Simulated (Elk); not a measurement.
## Electronic structure of magnetic GdIn

How do the spin channels of GdIn fill?

Method: PBE with U = 6.00 eV on Gd f; all-electron APW+lo, Dirac cores, scalar-relativistic bands, in Elk 11.2.3 (patched build).

### Step 1. The structure

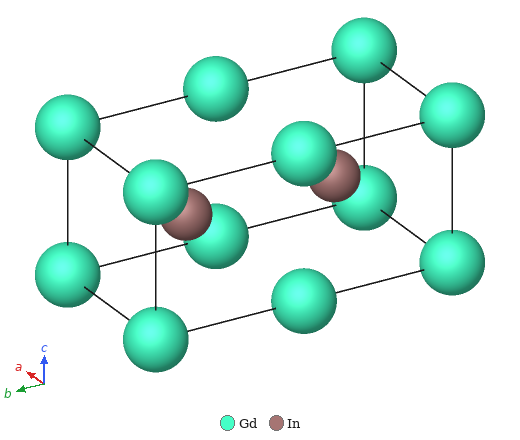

The cell as given, from a free direction (gadolinium teal, indium brown). Some periodic images of atoms are drawn too.

### Step 2. The magnetic state

Bands and densities of states are read from a converged potential, so the magnetic state comes first.

This is the lowest of the starts that converged (antiferro q=(0,1/2,0) +-). Its cell is doubled, so bands are folded, the special points are those of the doubled cell and densities of states count per doubled cell.

The last three numbers of an atom's line are a seed field in its sphere. It points against the wanted moment and shrinks by the factor reducebf each loop.

elk.in

```
tasks
  0

xctype
  20

rgkmax
  7.0

nempty
  8

swidth
  0.001837

reducebf
  0.6

epsengy
  1e-05

maxscl
  100

lmaxi
  3

lmaxo
  10

lmaxapw
  10

spinpol
  .true.

sppath
  './'

avec
  7.23765105732 0.00000000000 0.00000000000
  0.00000000000 14.47530211463 0.00000000000
  0.00000000000 0.00000000000 6.87860309364

atoms
  2
  'Gd.in'
  2
  0.0000000000 0.0000000000 0.0000000000   0.000000 0.000000 -0.500000
  0.0000000000 0.5000000000 0.0000000000   0.000000 0.000000 0.500000
  'In.in'
  2
  0.5000000000 0.2500000000 0.5000000000   0.000000 0.000000 0.000000
  0.5000000000 0.7500000000 0.5000000000   0.000000 0.000000 0.000000

ngridk
  8 4 8

dft+u
  1 1
  1 3 0.220496 0.000000
```

Started as:

```sh
> OMP_NUM_THREADS=4 elk
```

Numbers of over 12 decimals in the logs are rounded to 6 here.

Output:

```text
Warning(init1): few empty states an atom for a second variation :    8.000000000
 they are its basis, with spin, DFT+U, afieldc (12 by default), in Hartree-Fock and RDMFT; 30 and more for pressures
Warning(gndstate): core states of species 2 leak from the muffin-tin :   0.1291003012E-03

--- INFO.OUT ---
┌─────────────────────────┐
│ Elk code version 11.2.3 │
└─────────────────────────┘

All units are atomic (Hartree, Bohr, etc.)

┌─────────────────────────────────────────────────┐
│ Ground-state run starting from atomic densities │
└─────────────────────────────────────────────────┘

Lattice vectors :
   7.237651057       0.000000000       0.000000000
   0.000000000       14.47530211       0.000000000
   0.000000000       0.000000000       6.878603094

Species : 1 (Gd)
 parameters loaded from : Gd.in
 name : gadolinium
 nuclear charge    :   -64.00000000
 electronic charge :    64.00000000
 atomic mass :    286649.2145
 muffin-tin radius :    2.800000000
 number of radial points in muffin-tin :   1393
 inner part over the whole radius :   0.9992705866E-02
 number on inner part of muffin-tin    :    998
 approximate nuclear radius :   0.9600684756E-04
 number of mesh points to nuclear radius :    511
 atomic positions (lattice), magnetic fields (Cartesian) :
  1 :   0.00000000  0.00000000  0.00000000    0.00000000  0.00000000 -0.50000000
  2 :   0.00000000  0.50000000  0.00000000    0.00000000  0.00000000  0.50000000

Species : 2 (In)
 parameters loaded from : In.in
 name : indium
 nuclear charge    :   -49.00000000
 electronic charge :    49.00000000
 atomic mass :    209300.4102
 muffin-tin radius :    2.600000000
 number of radial points in muffin-tin :   1193
 inner part over the whole radius :   0.9943151076E-02
 number on inner part of muffin-tin    :    850
 approximate nuclear radius :   0.8768807633E-04
 number of mesh points to nuclear radius :    427
 atomic positions (lattice), magnetic fields (Cartesian) :
  1 :   0.50000000  0.25000000  0.50000000    0.00000000  0.00000000  0.00000000
  2 :   0.50000000 -0.25000000  0.50000000    0.00000000  0.00000000  0.00000000

Total number of atoms per unit cell :    4
Total muffin-tin volume :    331.1489984
 ratio of muffin-tin to unit cell volume :   0.4595131217

Spin treatment :
 spin-polarised
 global magnetic field (Cartesian) :    0.000000000       0.000000000       0.000000000
 collinear magnetisation in z-direction

Number of Bravais lattice symmetries :    8
Number of crystal symmetries         :   16
Crystal has inversion symmetry
Real symmetric eigensolver will be used

k-point grid :      8     4     8
k-point offset :    0.000000000       0.000000000       0.000000000
k-point set is reduced with full crystal symmetry group
Total number of k-points :       75

Muffin-tin radius times maximum |G+k| :    7.000000000
 using average radius
Maximum |G+k| for APW functions       :    2.592592593
Maximum (1/2)|G+k|²                   :    3.360768176
Maximum |G| for potential and density :    12.00000000
Constant for pseudocharge density :    8
 order of it for each species :   15  15
 order of it for pair densities of each species (exact exchange by exxq0 0: 19) :   10   9
Radial integration step length :    1

G-vector grid sizes :     28    56    27
Number of G-vectors :    21003

Maximum angular momentum used for
 APW functions            :   10
 outer part of muffin-tin :   10
 inner part of muffin-tin :    3

Number of empty states         :     32
Total number of valence states :    140
Total number of core states    :    152

Third-order local-orbitals added for an l without core states : T
Total number of local-orbitals :    102

Exchange-correlation functional :     20     0     0
 Perdew-Burke-Ernzerhof, Phys. Rev. Lett. 77, 3865 (1996)
 gradient requirement :    1
 generalised gradient approximation (GGA)

DFT+U calculation
 fully localised limit (FLL)
 see Phys. Rev. B 52, R5467 (1995)
 species : 1 (Gd), l = 3, U =   0.22049600, J =   0.00000000

Smearing type :    3
 Fermi-Dirac
Smearing width :   0.1837000000E-02
Effective electronic temperature (K) :    580.0787206

Mixing type :    3
 Broyden mixing, J. Phys. A: Math. Gen. 17, L317 (1984)

Kohn-Sham potential initialised from atomic data

┌──────────────────────────────┐
│ Self-consistent loop started │
└──────────────────────────────┘

┌─────────────────┐
│ Loop number : 1 │
└─────────────────┘

Energies :
 Fermi                       :     0.139025
 sum of occupied eigenvalues :     -20993.998611345
 electron kinetic            :      36980.496617570
 core electron kinetic       :      36119.469887113
 Coulomb                     :     -70487.027490945
 Coulomb potential           :     -56833.848098803
 nuclear-nuclear             :     -3297.0691250101
 electron-nuclear            :     -77617.979855147
 Hartree                     :      10428.021489212
 Madelung                    :     -42070.103441544
 xc potential                :     -1139.6038396603
 xc effective B-field        :     -1.087380
 external B-field            :      0.000000
 exchange                    :     -809.52493235255
 correlation                 :     -12.611951370659
 DFT+U                       :      1.536544
 electron entropic           :    -0.55885325748169E-02
 total energy                :     -34327.136801645
 (external B-field energy excluded from total)

Density of states at Fermi energy :    458.9086968
 (states/Hartree/unit cell)

Estimated indirect band gap :   0.3305279050E-03
 from k-point 37 to k-point 53
Estimated direct band gap   :   0.1439069014E-02
 at k-point 35

Charges :
 core                        :    152.0000000
 valence                     :    74.00000000
 interstitial                :    6.687081835
 muffin-tins (core leakage)
  species : 1 (Gd)
   atom 1                    :    62.38629113     (  0.9867786972E-05)
   atom 2                    :    62.38629113     (  0.9867786972E-05)
  species : 2 (In)
   atom 1                    :    47.27016795     (  0.1352769370E-03)
   atom 2                    :    47.27016795     (  0.1352769370E-03)
 total in muffin-tins        :    219.3129182
 total calculated charge     :    225.9997120
 total charge                :    226.0000000
 error                       :   0.2880214353E-03

Moments :
 interstitial                :   0.5268123012E-17
 muffin-tins
  species : 1 (Gd)
   atom 1                    :    6.388187526
   atom 2                    :   -6.388187526
  species : 2 (In)
   atom 1                    :   0.5616390682E-24
   atom 2                    :   0.5616390682E-24
 total in muffin-tins        :   0.8881784208E-15
 total moment                :   0.8934465438E-15

[... earlier loops left out ...]

┌──────────────────┐
│ Loop number : 25 │
└──────────────────┘

Energies :
 Fermi                       :     0.259219
 sum of occupied eigenvalues :     -20979.500466446
 electron kinetic            :      36962.743448994
 core electron kinetic       :      36120.675317211
 Coulomb                     :     -70471.050788263
 Coulomb potential           :     -56869.983675380
 nuclear-nuclear             :     -3297.0691250101
 electron-nuclear            :     -77549.915333198
 Hartree                     :      10375.933669945
 Madelung                    :     -42036.058950573
 xc potential                :     -1070.8617399838
 xc effective B-field        :     -1.398500
 external B-field            :      0.000000
 exchange                    :     -808.28193929146
 correlation                 :     -12.581308621923
 DFT+U                       :      1.525729
 electron entropic           :    -0.60518489299367E-03
 total energy                :     -34327.645463368
 (external B-field energy excluded from total)

Density of states at Fermi energy :    57.23294169
 (states/Hartree/unit cell)

Estimated indirect band gap :   0.1980574718E-03
 from k-point 22 to k-point 12
Estimated direct band gap   :   0.1087767180E-01
 at k-point 43

Charges :
 core                        :    152.0000000
 valence                     :    74.00000000
 interstitial                :    7.135875503
 muffin-tins (core leakage)
  species : 1 (Gd)
   atom 1                    :    61.99631768     (  0.9560154808E-05)
   atom 2                    :    61.99631768     (  0.9560154808E-05)
  species : 2 (In)
   atom 1                    :    47.43574457     (  0.1291003012E-03)
   atom 2                    :    47.43574457     (  0.1291003012E-03)
 total in muffin-tins        :    218.8641245
 total calculated charge     :    225.9997249
 total charge                :    226.0000000
 error                       :   0.2750979123E-03

Moments :
 interstitial                :   0.2300162134E-16
 muffin-tins
  species : 1 (Gd)
   atom 1                    :    7.309204884
   atom 2                    :   -7.309204884
  species : 2 (In)
   atom 1                    :   0.4017271869E-24
   atom 2                    :   0.4017271869E-24
 total in muffin-tins        :   0.8034543738E-24
 total moment                :   0.2300162214E-16

┌──────────────────────────────┐
│ Self-consistent loop stopped │
└──────────────────────────────┘

Warning : core states of species 2 leak from the muffin-tin :   0.1291003012E-03

Wrote STATE.OUT
```

Elapsed: 38 min, on 4 threads of Arm Neoverse V1, shared host; peak memory 0.92 GiB; 2.4 h of CPU time.

Spin moment in the muffin-tin sphere by atom:

```csv
atom,spin moment in the muffin-tin sphere (μB)
Gd1,7.31
Gd2,-7.31
In3,0.00
In4,0.00
```

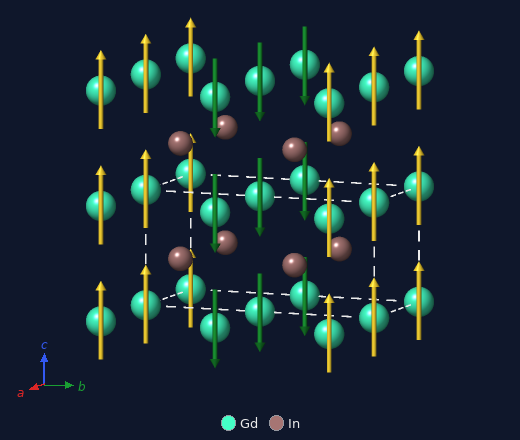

Spin moment in the muffin-tin sphere as arrows, the longest 7.31 μB. Up and down stand for the sign. Arrows give size and sign along the axis of quantisation, drawn up and down the page. The two directions have two colours. 2×1×2 cells are drawn. Some periodic images of atoms are drawn too.

This step gave:

```
density of states at the Fermi level : 2.103 states/eV/cell
moment between the spheres           : 0 μB
magnetization                        : 0 μB
final state                          : antiferromagnetic
```

### Step 3. Levels along a path and on the mesh

The potential is kept. Point names follow a standard table for this cell's lattice and can differ from other conventions. The density of states is interpolated from the levels on the mesh (so its value at the Fermi level can differ from the smeared one of the ground-state run), and the bands are solved anew along a path of special points.

elk.in, as its differences from that of step 2:

```diff
@@ -1,3 +1,7 @@
 tasks
-  0
+  10
+  20
+  15
+  33
+  73
 
@@ -48,4 +52,4 @@
   2
-  0.0000000000 0.0000000000 0.0000000000   0.000000 0.000000 -0.500000
-  0.0000000000 0.5000000000 0.0000000000   0.000000 0.000000 0.500000
+  0.0000000000 0.0000000000 0.0000000000   0.000000 0.000000 -0.000500
+  0.0000000000 0.5000000000 0.0000000000   0.000000 0.000000 0.000500
   'In.in'
@@ -61 +65,22 @@
   1 3 0.220496 0.000000
+
+wplot
+  300 60 1
+  -0.35000 0.25000
+
+plot1d
+  7 84
+  0.00000000 0.00000000 0.00000000
+  0.00000000 0.00000000 0.50000000
+  0.50000000 0.00000000 0.50000000
+  0.50000000 0.00000000 0.00000000
+  0.00000000 0.00000000 0.00000000
+  0.00000000 0.50000000 0.00000000
+  0.00000000 0.50000000 0.50000000
+
+plot3d
+  0 0 0
+  1 0 0
+  0 1 0
+  0 0 1
+  20 39 19
```

Started as:

```sh
> OMP_NUM_THREADS=4 elk
```

Output:

```text
┌─────────────────────────────────┐
│ Elk code version 11.2.3 started │
└─────────────────────────────────┘

Info(readinput): the functional depends on the density's gradient
 muffin-tin radial points multiplied by    2.00000
 (not where nrmtscf is given)

┌───────────────────┐
│ Current task : 10 │
└───────────────────┘

Info(writedos):
 Total density of states written to TDOS.OUT

 Partial density of states written to PDOS_Sss_Aaaaa.OUT
 for all species and atoms

 Spin-quantisation axis :    0.000000000       0.000000000       1.000000000

 Eigenvalues of a random matrix symmetrised with the site
 symmetries in the Yₗₘ basis written to ELMIREP.OUT for all
 species and atoms. Degenerate eigenvalues correspond to
 irreducible representations of each site symmetry group

 Interstitial density of states written to IDOS.OUT

 Fermi energy is at zero in plots

 DOS units are states/Hartree/unit cell

┌───────────────────┐
│ Current task : 20 │
└───────────────────┘

Info(bandstr):
 Band structure plot written to BAND.OUT

 Fermi energy is at zero in plot

 Vertex location lines written to BANDLINES.OUT

┌───────────────────┐
│ Current task : 15 │
└───────────────────┘

Warning(init1): few empty states an atom for a second variation :    8.000000000
 they are its basis, with spin, DFT+U, afieldc (12 by default), in Hartree-Fock and RDMFT; 30 and more for pressures

Info(writelsj):
 muffin-tin L, S and J expectation values written to LSJ.OUT

┌───────────────────┐
│ Current task : 33 │
└───────────────────┘

Info(rhoplot): 3D density plot written to RHO3D.OUT

┌───────────────────┐
│ Current task : 73 │
└───────────────────┘

Info(vecplot):
 3D magnetisation density written to MAG3D.OUT

┌──────────────────┐
│ Elk code stopped │
└──────────────────┘
```

Run time: 3 min. Hardware: 4 threads; peak memory 1.2 GiB; 10 min of CPU time.

The electronic bands at the labelled points (eV, zero at the Fermi level; # counts the bands kept):

| point | up #12 | up #13 | up #14 | up #15 | down #12 | down #13 | down #14 | down #15 |
| --- | --- | --- | --- | --- | --- | --- | --- | --- |
| Γ | -0.36 | 0.39 | 0.62 | 1.13 | -0.36 | 0.39 | 0.62 | 1.13 |
| X | -0.88 | -0.41 | 0.41 | 0.48 | -0.88 | -0.41 | 0.41 | 0.48 |
| S | -2.49 | -1.19 | -0.91 | -0.25 | -2.49 | -1.19 | -0.91 | -0.25 |
| Y | -1.16 | -0.72 | 0.40 | 0.43 | -1.16 | -0.72 | 0.40 | 0.43 |
| Γ | -0.36 | 0.39 | 0.62 | 1.13 | -0.36 | 0.39 | 0.62 | 1.13 |
| Z | -0.75 | 0.56 | 0.86 | 1.50 | -0.75 | 0.56 | 0.86 | 1.50 |
| U | -0.37 | -0.18 | 0.23 | 0.71 | -0.37 | -0.18 | 0.23 | 0.71 |

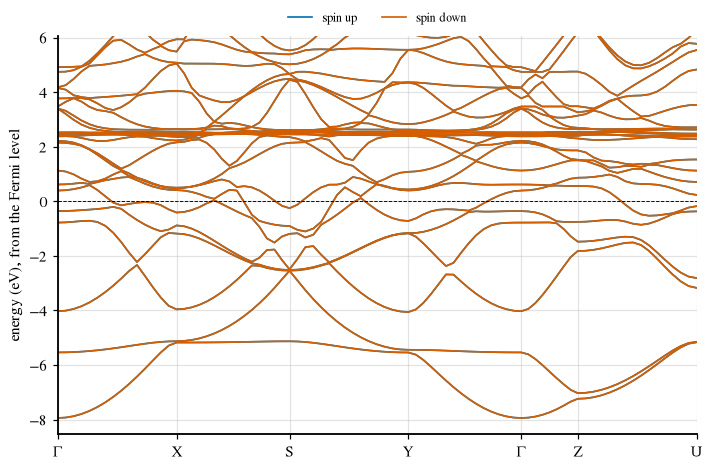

Electronic bands along the path; the two colours are the two spins.

The density of states has structure finer than the step of the table below, so its rows give means over 2 eV, whole bins alone (the curve runs from -9.52 to 6.75 eV). Peaks (eV: height): up = down -8.7: 42.9, 2.5: 22.0; Gd1 f up -8.7: 42.5; Gd1 f down 2.5: 20.0; In3 p up = In3 p down -1.9: 0.191, -1.1: 0.146, 0.8: 0.139, 6.6: 0.154.

The density of states by energy, zero at the Fermi level; means over each step; values in states/eV/cell:

| energy (eV) | up = down | Gd1 f up | Gd1 f down | In3 p up = In3 p down |
| --- | --- | --- | --- | --- |
| -8 | 3.57 | 3.47 | 2.1e-5 | 5.4e-4 |
| -6 | 0.770 | 0.00153 | 6.2e-4 | 0.00583 |
| -4 | 0.242 | 6.9e-4 | 4.6e-4 | 0.0100 |
| -2 | 1.21 | 0.00231 | 0.00408 | 0.112 |
| 0 | 1.59 | 0.00373 | 0.0254 | 0.0926 |
| 2 | 5.05 | 0.00673 | 3.24 | 0.0689 |
| 4 | 1.57 | 0.00763 | 0.160 | 0.0391 |

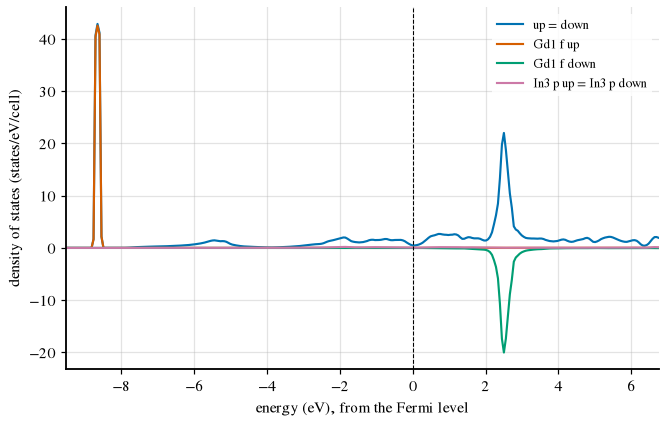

Density of states against energy. Down spins are drawn negative.

### Step 4. Results

```
state          : antiferromagnetic
largest moment : 7.31 μB
```

**Reading.** Right at the Fermi level (the table gives means over its steps) the density of states is 0.47 states/eV a cell for spin up and 0.47 for spin down. Within the window shown, the centres of the Gd1 f states of the two spins lie 11 eV apart, a rough measure of the splitting of the spins, to which the U adds. The state is the lowest of the starts that converged. These are Kohn–Sham levels without spin–orbit coupling. The f shell is half filled, so the spin-only picture is fair.

[Logs and program files are shortened in this print: banners, set-up blocks, solver, clock and traceback lines can be left out without a mark of their own.]

[Logs are printed without paths, hosts, clocks, repeated set-up lines and the standing remarks that a program may print on its own settings, such as how far it seeks lower states.]

[Hosts, paths, dates, database ids (printed as entryN), source tags and the programs' standing remarks are cut or masked in the printed files.]

[Where a cell is said to come from a database of computed structures, the database is the Materials Project.]
